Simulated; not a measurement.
Run report: Zn$_{5}$Au$_{6}$O$_{5}$, geometry relaxation (part 1 of 5)

- system: Zn$_{5}$Au$_{6}$O$_{5}$ (interface cell, 32 atoms in the cell)
- method: DFT PBE, scalar-relativistic, plane waves, PAW, no spin polarisation

The structure derives from an entry of the Crystallography Open Database. It belongs to a series of runs on one base structure; here: film shifted by (0.5, 0.5) in the plane.

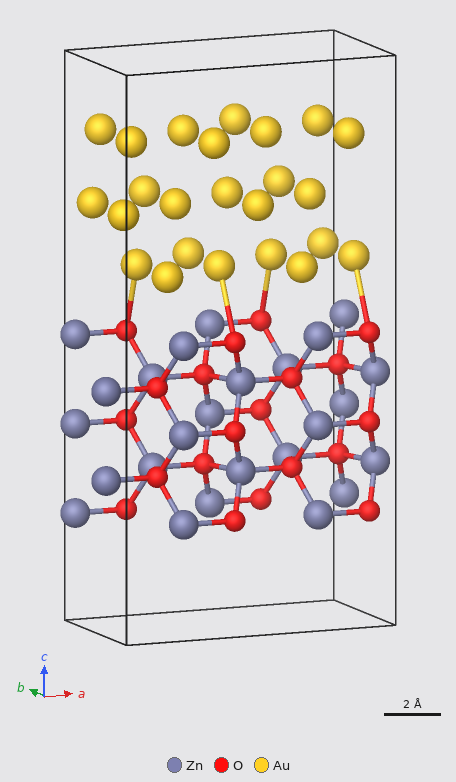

The structure as given in the input (ball-and-stick view of the 2 × 1 repeat of the cell, with the vacuum cut short, seen slightly off an axis).

Input:
```yaml
crystal:
  lattice:
    - [5.293130461, 0.0, 0.0]
    - [0.0, 5.680217882, 0.0]
    - [0.0, 0.0, 28.9324746997]
  atoms:
    - { symbol: Zn, position: [0.0015026879, 0.8333333333, 0.2592242827] }
    - { symbol: Zn, position: [0.5015026879, 0.1666666667, 0.2592242827] }
    - { symbol: O, position: [0.3805973121, 0.8333333333, 0.2592242827] }
    - { symbol: O, position: [0.8805973121, 0.1666666667, 0.2592242827] }
    - { symbol: Zn, position: [0.0015026879, 0.3333333333, 0.3158989252] }
    - { symbol: Zn, position: [0.5015026879, 0.6666666667, 0.3158989252] }
    - { symbol: O, position: [0.3805973121, 0.3333333333, 0.3158989252] }
    - { symbol: O, position: [0.8805973121, 0.6666666667, 0.3158989252] }
    - { symbol: Zn, position: [0.0015026879, 0.8333333333, 0.3725735678] }
    - { symbol: Zn, position: [0.5015026879, 0.1666666667, 0.3725735678] }
    - { symbol: O, position: [0.3805973121, 0.8333333333, 0.3725735678] }
    - { symbol: O, position: [0.8805973121, 0.1666666667, 0.3725735678] }
    - { symbol: Zn, position: [0.0015026879, 0.3333333333, 0.4292482103] }
    - { symbol: Zn, position: [0.5015026879, 0.6666666667, 0.4292482103] }
    - { symbol: O, position: [0.3805973121, 0.3333333333, 0.4292482103] }
    - { symbol: O, position: [0.8805973121, 0.6666666667, 0.4292482103] }
    - { symbol: Zn, position: [0.0015026879, 0.8333333333, 0.4859228529] }
    - { symbol: Zn, position: [0.5015026879, 0.1666666667, 0.4859228529] }
    - { symbol: O, position: [0.3805973121, 0.8333333333, 0.4859228529] }
    - { symbol: O, position: [0.8805973121, 0.1666666667, 0.4859228529] }
    - { symbol: Au, position: [0.3805973121, 0.6666666667, 0.5750960061] }
    - { symbol: Au, position: [0.8805973121, 0.9166666667, 0.5750960061] }
    - { symbol: Au, position: [0.3805973121, 0.1666666667, 0.5750960061] }
    - { symbol: Au, position: [0.8805973121, 0.4166666667, 0.5750960061] }
    - { symbol: Au, position: [0.0539451563, 0.6666666667, 0.6579358617] }
    - { symbol: Au, position: [0.5539451563, 0.9166666667, 0.6579358617] }
    - { symbol: Au, position: [0.0539451563, 0.1666666667, 0.6579358617] }
    - { symbol: Au, position: [0.5539451563, 0.4166666667, 0.6579358617] }
    - { symbol: Au, position: [0.7272930005, 0.6666666667, 0.7407757173] }
    - { symbol: Au, position: [0.2272930005, 0.9166666667, 0.7407757173] }
    - { symbol: Au, position: [0.7272930005, 0.1666666667, 0.7407757173] }
    - { symbol: Au, position: [0.2272930005, 0.4166666667, 0.7407757173] }
basis:
  ecutwfc: 420
kpoints:
  mp_grid: { grid: [7, 6, 1] }
hamiltonian:
  xc: pbe
scf:
  occupations: { method: gaussian, width: 0.1 }
output:
  forces: true
  eigenvalues: true
  populations: true
  write_density: true
  write_potential: true
  elf: true
  volumetric_format: npy
relax:
  adjacent_minimum: "off"
  f_tol: 0.03
  max_steps: 70
efield:
  axis: 3
  dipole_correction: true
  ramp_width: 0.04
```

Run as:
```bash
dft run input.yaml --threads 8 --pin off --max-ram 20480MiB --backend cpu --events-out ev --progress --plain --runs-dir out
```

The program's output:
```
Engine: dft, x86_64-unknown-linux-gnu
Pseudopotentials: kind: paw
Pseudopotential: Zn, paw, valence charge 12, recommended cutoff 420 eV (normal), Zn.paw
Pseudopotential: O, paw, valence charge 6, recommended cutoff 420 eV (normal), O.paw
Pseudopotential: Au, paw, valence charge 19, recommended cutoff 420 eV (normal), Au.paw
Functional definition: PBE
  parameter kappa = 0.804
  parameter beta = 0.06672455060314922
  exchange = pbe_x(kappa = kappa, mu = beta*pi^2/3)
  correlation = pbe_c(beta = beta)
Crystal: 32 atoms, lattice volume = 869.888 Å³
Basis set: ecut = 420 eV, 16947 PW (Γ), exchange–correlation on 72×80×400 points (8 copies of the dense FFT grid, shifted against one another)
Bands: 245, of which v1, the nominal top of the filled ones, is band 204 counted from 1 (203 counted from 0)
Symmetry: 1 space group operations
Space group: P1 (ITA 1), of the structure as read, at distance tolerance 9.5e-5 Å
k-points: 22 of 42 (time reversal used)
Non-local potential: Zn, projectors of the file, l = 0: 2, l = 1: 2, l = 2: 3, l = 3: 1
Non-local potential: O, projectors of the file, l = 0: 2, l = 1: 2, l = 2: 1
Non-local potential: Au, projectors of the file, l = 0: 3, l = 1: 2, l = 2: 2, l = 3: 1
PAW form: soft (Blöchl's): semilocal exchange-correlation on the pseudo side does not see the compensation charge
PAW one-centre angular grid: Zn, 590 points (default); XC on 64 Gauss nodes
PAW one-centre angular grid: O, 110 points (default); XC on 64 Gauss nodes
PAW one-centre angular grid: Au, 590 points (default); XC on 64 Gauss nodes
Initial density: superposition of atomic densities (neutral atoms: chi_scale 0, normalization atom), corrected by the library's trained network
Initial wavefunctions: pseudopotential atomic-orbital guess
Functional: x = pbe(κ = 0.804, μ = 0.2195149727645171), c = pbe(β = 0.06672455060314922)
SCF iter   1: F=—  HF=-196654.097409 eV  |F-HF|=—  |Δ(HF+E_count)|=         —  Δρ=2.55e-3  dr2=6.47e-1  ethr=1.77e-3  p=-0.123 e·Å  D=-2.56e-2 V/Å  ΔV_dip=0.74 eV  dr2_dipole=2.26e-2  V_vac-E_F(+/−)=4.89/4.15 eV  ⟨swp⟩=6.1  Hψ=21700  notcnv=0  defer=351
efield: sawtooth ramp at fractional position 0.9800 (placed from the atoms, in the widest stretch of the axis that holds none; the zero of the levels goes with the place), width 0.0400; the density the first Hamiltonian is built on has a dipole p = -0.123 e·Å; the dipole correction subtracts the counter field D = -2.56e-2 V/Å, which shifts the + side's vacuum level by +0.74 eV against the − side's; the planar-averaged density in the ramp window peaks in size at 3.7e-5 e/Å³
preconditioner: auto → LDOS  [metal: Δε(μ)=0.001 eV  Ē_g=10.124 eV  σ=0.100 eV  W_gap=0.00  n_scr=190 (ndim 8)  ℏωp=22.2 eV  f_vac=0.428  D(μ)=4.69/eV (n_scr^D=8)  β→1.0]
SCF iter   2: F=—  HF=-196654.239520 eV  |F-HF|=—  |Δ(HF+E_count)|=   1.42e-1  Δρ=9.30e-3  dr2=8.21e0  ethr=1.59e-4  p=0.107 e·Å  D=2.22e-2 V/Å  ΔV_dip=-0.64 eV  dr2_dipole=5.91e0  V_vac-E_F(+/−)=5.18/5.82 eV  ⟨swp⟩=2.0  Hψ=8353  notcnv=0  defer=727
SCF iter   3: F=—  HF=-196654.067263 eV  |F-HF|=—  |Δ(HF+E_count)|=   1.72e-1  Δρ=1.60e-3  dr2=1.07e-1  ethr=1.59e-4  p=-0.131 e·Å  D=-2.73e-2 V/Å  ΔV_dip=0.79 eV  dr2_dipole=4.78e-2  V_vac-E_F(+/−)=5.34/4.55 eV  ⟨swp⟩=2.1  Hψ=6727  notcnv=0  defer=623
SCF iter   4: F=—  HF=-196654.064089 eV  |F-HF|=—  |Δ(HF+E_count)|=   3.17e-3  Δρ=1.66e-3  dr2=7.14e-2  ethr=2.63e-5  p=-0.119 e·Å  D=-2.48e-2 V/Å  ΔV_dip=0.72 eV  dr2_dipole=2.31e-2  V_vac-E_F(+/−)=5.22/4.50 eV  ⟨swp⟩=2.0  Hψ=8156  notcnv=0  defer=578
SCF iter   5: F=—  HF=-196654.055700 eV  |F-HF|=—  |Δ(HF+E_count)|=   8.39e-3  Δρ=6.05e-4  dr2=2.33e-2  ethr=1.75e-5  p=-0.109 e·Å  D=-2.28e-2 V/Å  ΔV_dip=0.66 eV  dr2_dipole=1.51e-2  V_vac-E_F(+/−)=5.24/4.58 eV  ⟨swp⟩=2.0  Hψ=7915  notcnv=0  defer=578
SCF iter   6: F=—  HF=-196654.054014 eV  |F-HF|=—  |Δ(HF+E_count)|=   1.69e-3  Δρ=4.41e-4  dr2=1.28e-2  ethr=5.70e-6  p=-0.102 e·Å  D=-2.13e-2 V/Å  ΔV_dip=0.62 eV  dr2_dipole=9.83e-3  V_vac-E_F(+/−)=5.25/4.64 eV  ⟨swp⟩=2.0  Hψ=7651  notcnv=0  defer=578
SCF iter   7: F=—  HF=-196654.052016 eV  |F-HF|=—  |Δ(HF+E_count)|=   2.00e-3  Δρ=2.49e-4  dr2=5.34e-3  ethr=3.14e-6  p=-0.093 e·Å  D=-1.93e-2 V/Å  ΔV_dip=0.56 eV  dr2_dipole=4.25e-3  V_vac-E_F(+/−)=5.25/4.69 eV  ⟨swp⟩=1.2  Hψ=5263  notcnv=0  defer=576
SCF iter   8: F=—  HF=-196654.051056 eV  |F-HF|=—  |Δ(HF+E_count)|=   9.59e-4  Δρ=1.48e-4  dr2=8.40e-4  ethr=1.31e-6  p=-0.080 e·Å  D=-1.67e-2 V/Å  ΔV_dip=0.48 eV  dr2_dipole=5.50e-4  V_vac-E_F(+/−)=5.25/4.76 eV  ⟨swp⟩=2.0  Hψ=5670  notcnv=0  defer=577
SCF iter   9: F=—  HF=-196654.050898 eV  |F-HF|=—  |Δ(HF+E_count)|=   1.58e-4  Δρ=5.03e-5  dr2=7.63e-5  ethr=2.06e-7  p=-0.070 e·Å  D=-1.46e-2 V/Å  ΔV_dip=0.42 eV  dr2_dipole=6.57e-5  V_vac-E_F(+/−)=5.24/4.82 eV  ⟨swp⟩=2.1  Hψ=7188  notcnv=0  defer=577
SCF iter  10: F=—  HF=-196654.050906 eV  |F-HF|=—  |Δ(HF+E_count)|=   7.47e-6  Δρ=3.71e-5  dr2=7.40e-5  ethr=1.87e-8  p=-0.070 e·Å  D=-1.47e-2 V/Å  ΔV_dip=0.42 eV  dr2_dipole=5.70e-5  V_vac-E_F(+/−)=5.24/4.82 eV  ⟨swp⟩=2.0  Hψ=7877  notcnv=0  defer=579
SCF iter  11: F=-196654.050893 eV  HF=-196654.050895 eV  |F-HF|=1.60e-6  |Δ(HF+E_count)|=   1.09e-5  Δρ=9.64e-6  dr2=1.66e-6  ethr=5.51e-9  p=-0.072 e·Å  D=-1.51e-2 V/Å  ΔV_dip=0.44 eV  dr2_dipole=7.92e-7  V_vac-E_F(+/−)=5.24/4.81 eV  ⟨swp⟩=22.6  Hψ=59386  notcnv=0
SCF 1 converged in 11 iterations: F = -196654.050893 eV  dr2 = 1.66e-6
  greatest PAW one-centre occupation: 1.000 electrons in one spin orbital (limit 2), on the Au atom at site 20 (counted from 0), in its partial waves of l = 0
relax step   1: F+E_penalty+E_count = -196654.05089348 eV  Δ(F+E_penalty+E_count) = +0.000e0 eV  max|allowed force component| = 1.147e0 eV/Å  Δτ_max = 0.0000 Å  (11 SCF iters, dr2 threshold 2.25e-5 eV, accepted)
Initial density: handed on by an earlier stage of this run
Initial wavefunctions: those handed on with the density
iter 1 solved again at ethr=1.30e-4 eV; its pass at ethr=3.10e-3 eV (dr2=5.32e-1 eV) is discarded
SCF iter   1: F=—  HF=-196654.685706 eV  |F-HF|=—  |Δ(HF+E_count)|=         —  Δρ=6.73e-3  dr2=5.31e-1  ethr=1.30e-4  p=-0.072 e·Å  D=-1.51e-2 V/Å  ΔV_dip=0.44 eV  dr2_dipole=9.20e-2  V_vac-E_F(+/−)=5.24/4.80 eV  ⟨swp⟩=1.0  Hψ=19700  notcnv=0  defer=733
efield: sawtooth ramp at fractional position 0.9800 (handed on by an earlier solve), width 0.0400; the density the first Hamiltonian is built on has a dipole p = -0.072 e·Å; the dipole correction subtracts the counter field D = -1.51e-2 V/Å, which shifts the + side's vacuum level by +0.44 eV against the − side's; the planar-averaged density in the ramp window peaks in size at 1.2e-5 e/Å³
preconditioner: auto → LDOS  [metal: Δε(μ)=0.023 eV  Ē_g=10.212 eV  σ=0.100 eV  W_gap=0.13  n_scr=190 (ndim 8)  ℏωp=22.2 eV  f_vac=0.434  D(μ)=5.59/eV (n_scr^D=8)  β→1.0]
SCF iter   2: F=—  HF=-196654.651240 eV  |F-HF|=—  |Δ(HF+E_count)|=   3.45e-2  Δρ=3.67e-3  dr2=1.89e-1  ethr=1.30e-4  p=-0.032 e·Å  D=-6.76e-3 V/Å  ΔV_dip=0.20 eV  dr2_dipole=1.20e-2  V_vac-E_F(+/−)=5.33/5.13 eV  ⟨swp⟩=2.1  Hψ=8563  notcnv=0  defer=733
SCF iter   3: F=—  HF=-196654.601696 eV  |F-HF|=—  |Δ(HF+E_count)|=   4.95e-2  Δρ=1.88e-3  dr2=3.64e-2  ethr=4.63e-5  p=-0.040 e·Å  D=-8.35e-3 V/Å  ΔV_dip=0.24 eV  dr2_dipole=2.26e-4  V_vac-E_F(+/−)=5.27/5.03 eV  ⟨swp⟩=2.0  Hψ=8563  notcnv=0  defer=733
SCF iter   4: F=—  HF=-196654.592258 eV  |F-HF|=—  |Δ(HF+E_count)|=   9.44e-3  Δρ=7.52e-4  dr2=5.45e-3  ethr=8.92e-6  p=-0.033 e·Å  D=-6.81e-3 V/Å  ΔV_dip=0.20 eV  dr2_dipole=4.60e-4  V_vac-E_F(+/−)=5.28/5.08 eV  ⟨swp⟩=2.0  Hψ=9655  notcnv=0  defer=746
SCF iter   5: F=—  HF=-196654.591173 eV  |F-HF|=—  |Δ(HF+E_count)|=   1.08e-3  Δρ=1.94e-4  dr2=3.17e-4  ethr=1.34e-6  p=-0.038 e·Å  D=-7.93e-3 V/Å  ΔV_dip=0.23 eV  dr2_dipole=2.37e-6  V_vac-E_F(+/−)=5.28/5.05 eV  ⟨swp⟩=2.9  Hψ=8111  notcnv=0  defer=746
SCF iter   6: F=-196654.591116 eV  HF=-196654.591159 eV  |F-HF|=4.29e-5  |Δ(HF+E_count)|=   1.35e-5  Δρ=9.19e-5  dr2=7.58e-5  ethr=2.02e-8  p=-0.037 e·Å  D=-7.80e-3 V/Å  ΔV_dip=0.23 eV  dr2_dipole=2.16e-7  V_vac-E_F(+/−)=5.28/5.05 eV  ⟨swp⟩=22.5  Hψ=62736  notcnv=0
SCF 2 converged in 6 iterations: F = -196654.591116 eV  dr2 = 7.58e-5
[... from here on the iterations of each SCF are left out, up to the last one ...]
relax step   2: F+E_penalty+E_count = -196654.59111636 eV  Δ(F+E_penalty+E_count) = -5.402e-1 eV  max|allowed force component| = 6.452e-1 eV/Å  Δτ_max = 0.1942 Å  (6 SCF iters, dr2 threshold 8.22e-5 eV, accepted)
efield: sawtooth ramp at fractional position 0.9800 (handed on by an earlier solve), width 0.0400; the density the first Hamiltonian is built on has a dipole p = -0.038 e·Å; the dipole correction subtracts the counter field D = -7.80e-3 V/Å, which shifts the + side's vacuum level by +0.23 eV against the − side's; the planar-averaged density in the ramp window peaks in size at 6.3e-6 e/Å³
preconditioner: auto → LDOS  [metal: Δε(μ)=0.020 eV  Ē_g=10.327 eV  σ=0.100 eV  W_gap=0.11  n_scr=190 (ndim 8)  ℏωp=22.2 eV  f_vac=0.440  D(μ)=5.52/eV (n_scr^D=8)  β→1.0]
SCF 3 converged in 7 iterations: F = -196654.834929 eV  dr2 = 2.10e-5
relax step   3: F+E_penalty+E_count = -196654.83492931 eV  Δ(F+E_penalty+E_count) = -2.438e-1 eV  max|allowed force component| = 1.859e-1 eV/Å  Δτ_max = 0.1923 Å  (7 SCF iters, dr2 threshold 2.60e-5 eV, accepted)
efield: sawtooth ramp at fractional position 0.9800 (handed on by an earlier solve), width 0.0400; the density the first Hamiltonian is built on has a dipole p = -0.009 e·Å; the dipole correction subtracts the counter field D = -1.82e-3 V/Å, which shifts the + side's vacuum level by +0.05 eV against the − side's; the planar-averaged density in the ramp window peaks in size at 3.7e-6 e/Å³
preconditioner: auto → LDOS  [metal: Δε(μ)=0.024 eV  Ē_g=10.300 eV  σ=0.100 eV  W_gap=0.13  n_scr=190 (ndim 8)  ℏωp=22.2 eV  f_vac=0.436  D(μ)=4.11/eV (n_scr^D=8)  β→1.0]
SCF 4 converged in 8 iterations: F = -196654.783737 eV  dr2 = 2.72e-6
relax step   4: F+E_penalty+E_count = -196654.78373682 eV  Δ(F+E_penalty+E_count) = +5.119e-2 eV  max|allowed force component| = 2.116e-1 eV/Å  Δτ_max = 0.1663 Å  (8 SCF iters, dr2 threshold 2.87e-6 eV, rejected (line search))
```

Run time: a run of the PBE relaxation behind this (32 atoms in its input) took 5.2 min (wall time) on 8 threads of Intel Xeon 6975P-C (Granite Rapids), with a peak memory of 8.8 GiB. The host was shared, and the program was a development build.
